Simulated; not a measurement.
# SiO2 (P2_1): the dielectric response by several routes

Aim: the electronic dielectric constant of SiO2 (P2_1) by perturbation theory, a sum over states and the RPA step of G0W0.

Method: linear response on LDA, plane waves, PAW.

## Step 1: Set-up

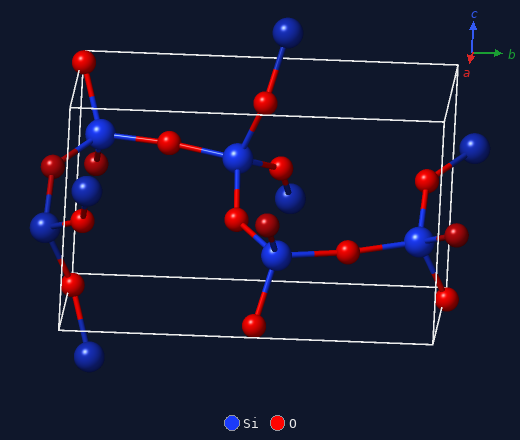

The starting structure, seen slightly off an axis (silicon blue, oxygen red). Some periodic images of atoms are drawn too.

The cell and positions are those that the Materials Project relaxed with its own functionals (PBE, PBE+U or r2SCAN), kept fixed.

## Step 2: Response to a homogeneous field

The response to a uniform field gives ε∞, a yardstick for the screening that GW builds on its mesh.

This step: dielectric response by perturbation theory, LDA, plane waves, PAW; PAW set soft_1.

File input.yaml:

```yaml
crystal:
  lattice:
    - [4.9307837218, 0.0, 0.0]
    - [0.0, 8.17971366, 0.0]
    - [-2.3780493166, 0.0, 4.4040313598]
  atoms:
    - { symbol: Si, position: [0.58146214, 0.9377826, 0.34949101] }
    - { symbol: Si, position: [0.74575334, 0.56365971, 0.3062191] }
    - { symbol: Si, position: [0.41853786, 0.4377826, 0.65050899] }
    - { symbol: Si, position: [0.25424666, 0.06365971, 0.6937809] }
    - { symbol: O, position: [0.45117988, 0.94626616, 0.59021594] }
    - { symbol: O, position: [0.65077594, 0.75068899, 0.3094447] }
    - { symbol: O, position: [0.10910545, 0.54541515, 0.53409971] }
    - { symbol: O, position: [0.67750332, 0.51128639, 0.96943849] }
    - { symbol: O, position: [0.54882012, 0.44626616, 0.40978406] }
    - { symbol: O, position: [0.34922406, 0.25068899, 0.6905553] }
    - { symbol: O, position: [0.89089455, 0.04541515, 0.46590029] }
    - { symbol: O, position: [0.32249668, 0.01128639, 0.03056151] }
kpoints:
  mp_grid: { grid: [6, 4, 6] }
hamiltonian:
  xc: lda
  pseudopotentials: { kind: paw, paw: { folder: soft_1 }, xc_functional: pbe }
scf:
  occupations: { method: fixed }
dielectric: {}
```

Run with:

```console
$ dft run input.yaml --threads 3 --pin off --max-ram 92160MiB --backend cuda --events-out ev --progress --plain --runs-dir out --devices 1 --max-vram 13GiB
```

Numbers of over 12 decimals in the logs are rounded to 6 here.

Output:

```text
GPUs: using 1 of 1 available (devices: 1).
Engine: dft, x86_64-unknown-linux-gnu
Pseudopotentials: kind: paw
Pseudopotential: Si, paw, valence charge 4, recommended cutoff 420 eV (normal), soft_1/Si.paw
Pseudopotential: O, paw, valence charge 6, recommended cutoff 420 eV (normal), soft_1/O.paw
Functional definition: SPW92
  exchange = slater_x
  correlation = pw_c
device memory: the entry about to start is reckoned to put 3.4 GiB on a device that reports 56.4 GiB free (of which the cap on the GPU budget leaves the run 13.0 GiB)
GPU FFT provider: cuFFT
GPU libraries: cuBLAS 13.8.2, cuFFT 12.4.0, cuSOLVER 12.3.4
Crystal: 12 atoms, lattice volume = 177.625 Å³
Basis set: ecut = 420 eV, 3479 PW (Γ), exchange–correlation on 72×120×72 points (8 copies of the dense FFT grid, shifted against one another)
Bands: 44, of which v1, the nominal top of the filled ones, is band 32 counted from 1 (31 counted from 0)
Symmetry: 2 space group operations
k-points: 76 of 144 (irreducible under 1 space group operation, time reversal used)
Non-local potential: Si, projectors of the file, l = 0: 2, l = 1: 2, l = 2: 1
Non-local potential: O, projectors of the file, l = 0: 2, l = 1: 2, l = 2: 1
PAW form: soft (Blöchl's): semilocal exchange-correlation on the pseudo side does not see the compensation charge
PAW frozen core: Si, regenerated for the run's functional, and the local potential with it (the file was generated under x = pbe(κ = 0.804, μ = 0.219515), c = pbe(β = 0.066725))
PAW frozen core: O, regenerated for the run's functional, and the local potential with it (the file was generated under x = pbe(κ = 0.804, μ = 0.219515), c = pbe(β = 0.066725))
PAW one-centre angular grid: Si, 110 points (default); XC on 64 Gauss nodes
PAW one-centre angular grid: O, 110 points (default); XC on 64 Gauss nodes
Initial density: superposition of atomic densities (chi_scale 0.1, normalization cell, long waves kept (reshape's long-wave potential 0.01 eV rms))
Initial wavefunctions: pseudopotential atomic-orbital guess
GPU buffer pool allocated for 77760 grid points (all kernels)
GPU transforms: local potential and band sums: pruned to the plane-wave sphere, on 36×60×36
Functional: x = slater, c = lda
SCF iter   1: F=—  HF=-6897.406171 eV  |F-HF|=—  |Δ(HF+E_count)|=         —  Δρ=1.18e-1  dr2=2.21e1  ethr=3.10e-3  ⟨swp⟩=4.8  Hψ=13410  notcnv=0  defer=682
preconditioner: auto → Resta (q_TF=auto, 2.301 Å⁻¹)  ε∞=2.6  [insulator: Δε(μ)=7.239 eV  Ē_g=17.858 eV  n_scr=34 (ndim 8)  ℏωp=22.3 eV  f_vac=0.128  ε∞_Penn≈2.6]
SCF iter   2: F=—  HF=-6891.115479 eV  |F-HF|=—  |Δ(HF+E_count)|=    6.29e0  Δρ=4.08e-2  dr2=1.19e0  ethr=3.10e-3  ⟨swp⟩=4.2  Hψ=9053  notcnv=0  defer=716
SCF iter   3: F=—  HF=-6890.840868 eV  |F-HF|=—  |Δ(HF+E_count)|=   2.75e-1  Δρ=1.87e-2  dr2=3.71e-1  ethr=1.86e-3  ⟨swp⟩=2.0  Hψ=3155  notcnv=0  defer=756
SCF iter   4: F=—  HF=-6890.755804 eV  |F-HF|=—  |Δ(HF+E_count)|=   8.51e-2  Δρ=1.54e-3  dr2=3.95e-3  ethr=5.79e-4  ⟨swp⟩=3.2  Hψ=5483  notcnv=0  defer=759
SCF iter   5: F=—  HF=-6890.758591 eV  |F-HF|=—  |Δ(HF+E_count)|=   2.79e-3  Δρ=7.90e-4  dr2=8.29e-4  ethr=6.17e-6  ⟨swp⟩=3.0  Hψ=5532  notcnv=0  defer=760
SCF iter   6: F=—  HF=-6890.758582 eV  |F-HF|=—  |Δ(HF+E_count)|=   8.17e-6  Δρ=3.02e-4  dr2=1.31e-4  ethr=1.30e-6  ⟨swp⟩=2.0  Hψ=5210  notcnv=0  defer=760
SCF iter   7: F=—  HF=-6890.758573 eV  |F-HF|=—  |Δ(HF+E_count)|=   9.83e-6  Δρ=6.45e-5  dr2=8.53e-6  ethr=2.04e-7  ⟨swp⟩=2.0  Hψ=4638  notcnv=0  defer=760
SCF iter   8: F=—  HF=-6890.758750 eV  |F-HF|=—  |Δ(HF+E_count)|=   1.78e-4  Δρ=1.09e-5  dr2=3.03e-7  ethr=1.33e-8  ⟨swp⟩=2.5  Hψ=5330  notcnv=0  defer=706
SCF iter   9: F=—  HF=-6890.758751 eV  |F-HF|=—  |Δ(HF+E_count)|=   6.49e-7  Δρ=3.00e-6  dr2=1.52e-8  ethr=4.73e-10  ⟨swp⟩=2.0  Hψ=4568  notcnv=0  defer=713
SCF iter  10: F=—  HF=-6890.758751 eV  |F-HF|=—  |Δ(HF+E_count)|=   1.41e-8  Δρ=3.05e-6  dr2=1.16e-8  ethr=2.38e-11  ⟨swp⟩=2.0  Hψ=5356  notcnv=0  defer=714
SCF iter  11: F=—  HF=-6890.758751 eV  |F-HF|=—  |Δ(HF+E_count)|=   2.76e-9  Δρ=4.70e-7  dr2=3.12e-10  ethr=1.81e-11  ⟨swp⟩=2.0  Hψ=4901  notcnv=0  defer=714
SCF iter  12: F=-6890.758751 eV  HF=-6890.758751 eV  |F-HF|=1.27e-11  |Δ(HF+E_count)|=  7.19e-11  Δρ=1.76e-7  dr2=3.76e-11  ethr=1.00e-12  ⟨swp⟩=15.0  Hψ=18389  notcnv=0
SCF 1 converged in 12 iterations: F = -6890.758751 eV  dr2 = 3.76e-11
  greatest PAW one-centre occupation: 0.855 electrons in one spin orbital (limit 2), on the O atom at site 8 (counted from 0), in its partial waves of l = 0
the response reads at least the filled bands of the reference SCF and the lowest empty band at each k-point, and that SCF's band table does not vouch for those bands. The notice of the band table in this run's record says why
device memory: the entry about to start is reckoned to put 0.7 GiB on a device that reports 62.8 GiB free (of which the cap on the GPU budget leaves the run 12.8 GiB)
NSCF: frozen V_eff on 1 k-points
device memory: the entry about to start is reckoned to put 0.8 GiB on a device that reports 63.2 GiB free (of which the cap on the GPU budget leaves the run 12.8 GiB)
NSCF: frozen V_eff on 1 k-points
device memory: the entry about to start is reckoned to put 0.1 GiB (of the 0.4 GiB reckoned in all, the device holds 0.3 GiB already) on a device that reports 63.3 GiB free (of which the cap on the GPU budget leaves the run 12.8 GiB)
device memory: the entry about to start is reckoned to put 2.8 GiB (of the 3.1 GiB reckoned in all, the device holds 0.3 GiB already) on a device that reports 63.5 GiB free (of which the cap on the GPU budget leaves the run 12.8 GiB)
DFPT response loops at Γ: preconditioner auto → none (the input reference at scf.mixing.eps_inf says where Resta's filter doesn't serve); β = 0.50; Broyden in place of MSR1
SCF converged after 12 iterations
Free energy (F): -6890.758751 eV
Harris-Foulkes:  -6890.758751 eV  (|F-HF|=1.27e-11)
Internal energy: -6890.758751 eV  (E = F + TS)
E sigma→0 (E₀):  -6890.758751 eV
Fermi energy:    0.723056 eV
--- Per-component energies (eV) ---
  E_band       = -390.819324
  E_kinetic    = 1546.530078
  E_local      = -4634.183427  (includes V_loc(G=0)·N_el)
  E_nonlocal   = 528.968939
  E_hartree    = 1732.533853
  E_xc         = -789.547285
  E_vxc        = -919.774612  (∫ρ·V_xc dr)
  E_paw        = -3165.170987  (= ΣΔE_a)
  E_vpaw       = -377.435215  (= ΣTr[D̂ρ^β])
  E_aug_tail   = 0.006864  (compensation charges beyond the density's cutoff)
  E_ewald      = -2111.009480
  E_core_change = 1.112695  (= ΣΔE_core)
  E_smearing   = -0.000000  (= −TS)
  E_closure    = -0.000000  (closes the sum)
  Σ components = -6890.758751   (vs F -6890.758751, Δ=0.00e0)
--- Band table (eV; the first three rows and the last of 76) ---
  k-point 0: bands = [... 28 lower, 0.1400, 0.3668, 0.5836, 0.7231, 6.2336, 8.5970, 9.1437, 9.5894, ... 8 higher]
  k-point 1: bands = [... 28 lower, 0.0781, 0.3113, 0.4931, 0.7230, 6.6026, 8.8502, 9.2106, 9.6511, ... 8 higher]
  k-point 2: bands = [... 28 lower, -0.1144, 0.1881, 0.2827, 0.7212, 7.5174, 9.3470, 9.4270, 9.6618, ... 8 higher]
  k-point 75: bands = [... 28 lower, 0.0847, 0.0847, 0.3837, 0.3837, 8.9359, 8.9359, 9.4016, 9.4016, ... 8 higher]
--- Dielectric response (ions clamped): 3 representative field directions + reference, on 76 of 144 k-points (Σ response iterations 30) ---
  k mesh reduced under 1 symmetry operation, with k and −k counted as one. Each operation leaves every solved perturbation unchanged. A smaller set is not considered because the run solves the response to a homogeneous field
  ε∞ (high-frequency dielectric tensor):
        2.254914     0.000000    -0.000326
        0.000000     2.260618     0.000000
       -0.000326     0.000000     2.253454
  Born effective charges Z* (e; rows j = field, columns β = displacement):
    site 0:
         3.35466    0.15176   -0.23338
        -0.35005    3.41075    0.12797
         0.21497   -0.00677    3.32587
    site 1:
         3.34476    0.14196    0.26028
        -0.37490    3.38334    0.01927
        -0.18974   -0.01339    3.35917
    site 2:
         3.35466   -0.15176   -0.23338
         0.35005    3.41075   -0.12797
         0.21497    0.00677    3.32587
    site 3:
         3.34476   -0.14196    0.26028
         0.37490    3.38334   -0.01927
        -0.18974    0.01339    3.35917
    site 4:
        -2.18318    0.46711    0.74401
         0.47080   -1.29324   -0.26878
         0.71020   -0.25470   -1.48950
    site 5:
        -1.13191    0.36472    0.02621
         0.60873   -3.03407   -0.12537
         0.02686   -0.07821   -1.01812
    site 6:
        -2.29463    0.49212   -0.77851
         0.50773   -1.27640    0.30275
        -0.75265    0.28046   -1.47608
    site 7:
        -1.08970   -0.02594   -0.01861
        -0.02788   -1.19038   -0.56298
        -0.00965   -0.56289   -2.70133
    site 8:
        -2.18318   -0.46711    0.74401
        -0.47080   -1.29324    0.26878
         0.71020    0.25470   -1.48950
    site 9:
        -1.13191   -0.36472    0.02621
        -0.60873   -3.03407    0.12537
         0.02686    0.07821   -1.01812
    site 10:
        -2.29463   -0.49212   -0.77851
        -0.50773   -1.27640   -0.30275
        -0.75265   -0.28046   -1.47608
    site 11:
        -1.08970    0.02594   -0.01861
         0.02788   -1.19038    0.56298
        -0.00965    0.56289   -2.70133
  Z* charge neutrality: 2.384e-5 e pre-enforcement
  k-mesh period / interband length: 30.0 Å / 1.02 Å = 29.54 at k = (0.0000, 0.0000, 0.0000), direct gap 5.511 eV — 14 or more, which is no proof of convergence
```

Elapsed: 36 s, on 1 × NVIDIA H100 80GB HBM3 (shared by 6 runs) with 3 threads of AMD EPYC 7R13 (Zen 3), shared host; peak memory 2.5 GiB.

Reading the cycles: dr2 is the Hartree energy of the density residual (eV), the measure of convergence; HF is the Harris–Foulkes estimate of the energy, which meets the free energy F at convergence.

One over ε∞ averages 0.44, above the quarter of exact exchange in PBE0, which should therefore fall short.

High-frequency dielectric tensor:

```
2.25 0.00 0.00
0.00 2.26 0.00
0.00 0.00 2.25
```

Born effective charge (e), principal values of the symmetric part by kind of site:

| atom | atoms with these values | low | middle | high | mean |
| --- | --- | --- | --- | --- | --- |
| Si1 | 2 | 3.26 | 3.33 | 3.50 | 3.36 |
| Si2 | 2 | 3.24 | 3.36 | 3.49 | 3.36 |
| O5 | 2 | -2.83 | -1.11 | -1.02 | -1.66 |
| O6 | 2 | -3.16 | -1.02 | -1.01 | -1.73 |
| O7 | 2 | -2.95 | -1.08 | -1.02 | -1.68 |
| O8 | 2 | -2.89 | -1.09 | -1.00 | -1.66 |

In full for O7:

```
-2.29  0.49 -0.78
 0.51 -1.28  0.30
-0.75  0.28 -1.48
```

## Step 3: Independent-particle spectrum

The independent-particle spectrum shows where the oscillator strength lies, before excitons and local fields.

This step: independent-particle optics on LDA, plane waves, PAW; PAW set soft_1.

Edit input.yaml of step 2 so:

```diff
@@ -25,2 +25,4 @@
   occupations: { method: fixed }
-dielectric: {}
+  n_extra_bands: 121
+output:
+  optics: { e_range: [0, 25], de: 0.1, sigma: 0.2 }
```

Output:

```text
[...]
GPUs: using 1 of 1 available (devices: 1).
[...]
GPU FFT provider: cuFFT
GPU libraries: cuBLAS 13.8.2, cuFFT 12.4.0, cuSOLVER 12.3.4
Crystal: 12 atoms, lattice volume = 177.625 Å³
Basis set: ecut = 420 eV, 3479 PW (Γ)
Bands: 153, of which v1, the nominal top of the filled ones, is band 32 counted from 1 (31 counted from 0)
Symmetry: 2 space group operations
[...]
k-points: 60 of 144 (time reversal used)
[...]
GPU buffer pool allocated for 77760 grid points (all kernels)
[...]
SCF iter   1: F=—  HF=-6897.406961 eV  |F-HF|=—  |Δ(HF+E_count)|=         —  Δρ=1.18e-1  dr2=2.22e1  ethr=3.10e-3  ⟨swp⟩=4.0  Hψ=33067  notcnv=0  defer=7076
[...]
SCF iter  12: F=-6890.758748 eV  HF=-6890.758748 eV  |F-HF|=2.73e-12  |Δ(HF+E_count)|=  2.27e-11  Δρ=4.21e-8  dr2=2.16e-12  ethr=1.00e-12  ⟨swp⟩=17.9  Hψ=94237  notcnv=0
SCF 1 converged in 12 iterations: F = -6890.758748 eV  dr2 = 2.16e-12
[...]
Optics k sum: 0 of 60 k-points
Optics k sum: 3 of 60 k-points
[...]
Optics k sum: 60 of 60 k-points
[...]
SCF converged after 12 iterations
Free energy (F): -6890.758748 eV
[...]
Internal energy: -6890.758748 eV  (E = F + TS)
E sigma→0 (E₀):  -6890.758748 eV
Fermi energy:    0.723053 eV
[...]
--- Band table (eV; the first three rows and the last of 60) ---
  k-point 0: bands = [... 28 lower, 0.1400, 0.3668, 0.5836, 0.7231, 6.2336, 8.5970, 9.1437, 9.5894, ... 117 higher]
  k-point 1: bands = [... 28 lower, 0.0781, 0.3113, 0.4931, 0.7230, 6.6026, 8.8502, 9.2106, 9.6511, ... 117 higher]
  k-point 2: bands = [... 28 lower, -0.1144, 0.1881, 0.2827, 0.7212, 7.5174, 9.3470, 9.4270, 9.6618, ... 117 higher]
  k-point 59: bands = [... 28 lower, 0.0847, 0.0847, 0.3837, 0.3837, 8.9359, 8.9359, 9.4016, 9.4016, ... 117 higher]
```

Elapsed: 90 s, on 1 × NVIDIA H100 80GB HBM3 (shared by 6 runs) with 3 threads; peak memory 4 GiB; 1.9 min of CPU time.

Numbers from this step:

```
ε∞ without local fields (xx, yy, zz)                                   : 2.388, 2.395, 2.378
electrons in the f-sum (xx, yy, zz)                                    : 45.65, 45.63, 45.65
bands in the explicit sum (the static value is completed to all bands) : 153
```

The sum gives ε∞ = 2.39, 2.40 and 2.38 without local fields.

The ε₂ has structure finer than the step of the table below, so its rows give means over 2 eV, whole bins alone (the curve runs from 0 to 25 eV). Peaks (eV: height): xx 9.4: 3.05, 13.0: 2.43, 14.4: 2.83; yy 9.5: 3.49, 12.0: 2.3, 14.7: 2.62; zz 10.0: 3.32, 11.4: 2.86, 15.3: 2.49.

Independent particles, no local fields, Gaussian width 0.2 eV. The ε₂ by photon energy; means over each step:

| photon energy (eV) | xx | yy | zz |
| --- | --- | --- | --- |
| 4 | 0 | 0 | 0 |
| 6 | 0.00639 | 0.00870 | 0.00724 |
| 8 | 0.786 | 0.784 | 0.720 |
| 10 | 2.59 | 2.79 | 2.60 |
| 12 | 2.09 | 1.99 | 2.16 |
| 14 | 2.15 | 2.02 | 1.87 |
| 16 | 1.85 | 1.96 | 2.03 |
| 18 | 1.58 | 1.53 | 1.57 |
| 20 | 1.01 | 0.992 | 1.03 |
| 22 | 0.774 | 0.738 | 0.784 |
| 24 | 0.536 | 0.541 | 0.528 |

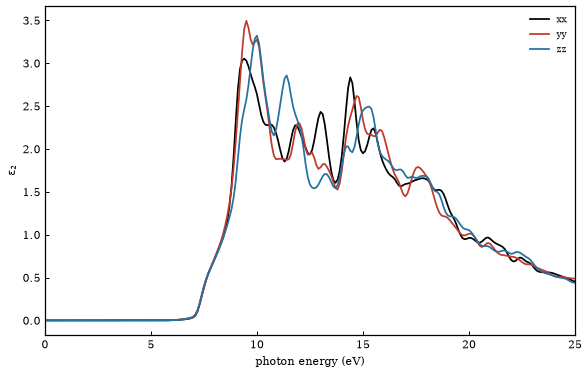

ε₂ against photon energy.

Independent particles, no local fields, Gaussian width 0.2 eV. The loss function by photon energy; read off at these points:

| photon energy (eV) | xx | yy | zz |
| --- | --- | --- | --- |
| 4.0 | 0 | 0 | 0 |
| 6.0 | 2.8e-4 | 3.2e-4 | 2.9e-4 |
| 8.0 | 0.0477 | 0.0468 | 0.0492 |
| 10.0 | 0.223 | 0.211 | 0.183 |
| 12.0 | 0.281 | 0.287 | 0.356 |
| 13.4 | 0.394 | 0.346 | 0.342 |
| 14.0 | 0.258 | 0.253 | 0.274 |
| 16.0 | 0.512 | 0.446 | 0.475 |
| 18.0 | 0.571 | 0.584 | 0.568 |
| 20.0 | 0.962 | 0.915 | 0.914 |
| 22.0 | 1.27 | 1.12 | 1.08 |
| 23.2 | 1.37 | 1.24 | 1.39 |
| 23.4 | 1.32 | 1.25 | 1.40 |
| 24.0 | 1.28 | 1.25 | 1.34 |

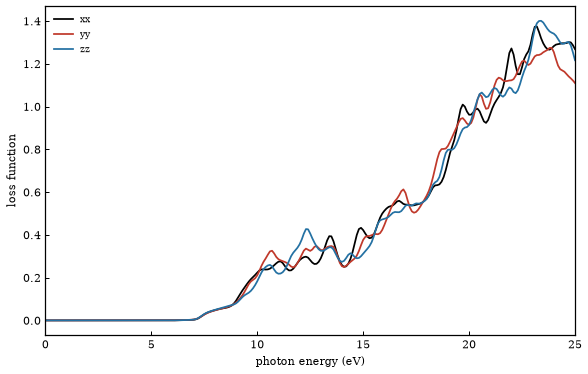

Loss function, plotted against photon energy.

(Continued in part 2 of 2.)

[Paths, hosts, dates, memory and timing lines, banners, echoed tables and standing remarks are left out of the program output.]

[Logs are printed without paths, hosts, clocks, repeated set-up lines and the standing remarks that a program may print on its own settings, such as how far it seeks lower states.]

[Runs of the session that timed out or met a known fault of the program may be left out.]

[Cells called generated may have been cut or substituted from an entry of the Crystallography Open Database or the Materials Project.]

[Hosts, paths, dates, database ids (printed as entryN), source tags and the programs' standing remarks are cut or masked in the printed files.]
